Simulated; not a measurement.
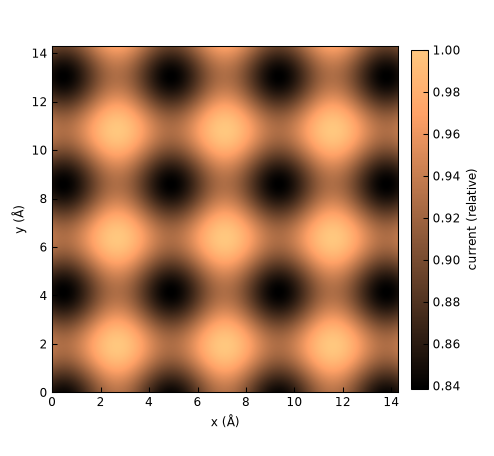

Simulated STM image (constant-height image 5.0 Å above the topmost atom, sample bias +1.50 V).

The STM signal is simulated in the Tersoff–Hamann approximation. Bias windows are sharp sums over the levels of the k mesh.

Give the periodicity of the image.

The pattern repeats on a square lattice with shortest vectors of 4.5 Å at 90°, a cell of 19.9 Å².

The surface:

SrAl2(001) (P4/nmm bulk, the cell from a database of computed structures, not from a measurement, 10 atomic planes (those closer than 0.6 Å count as one), 13 Å, Sr-terminated). The brightest spots lie over the top Sr atoms; the darkest points are over the Al atoms 0.9 Å below the top plane. So weak a contrast (1.19 times) depends on the k-mesh and on the tip.

Computed with DFT LDA, scalar-relativistic, plane waves, PAW. Cutoff 420 eV, 13 × 13 k-points, Gaussian smearing 0.1 eV, dipole correction. The slab is a cut without reconstruction beyond its cell, at the source's lattice constants, with its lower half held fixed and the rest relaxed. No spin polarisation. The run warns that the functional's potential is rough in the thin density of the vacuum, where the tip is; weak contrasts and barriers may feel it.

Run times: of two timed runs behind this (inputs of 12 atoms), the shorter needed 1.9 min of wall time and the longer 2.9 min, on one thread of Arm Neoverse V1. For example: LDA relaxation, 1.9 min. Launch command: `dft run input.yaml --threads 1 --pin off --max-ram 2211MiB --backend cpu --events-out ev --progress --plain --runs-dir out`. The hosts were shared with other jobs. The program was a development build.
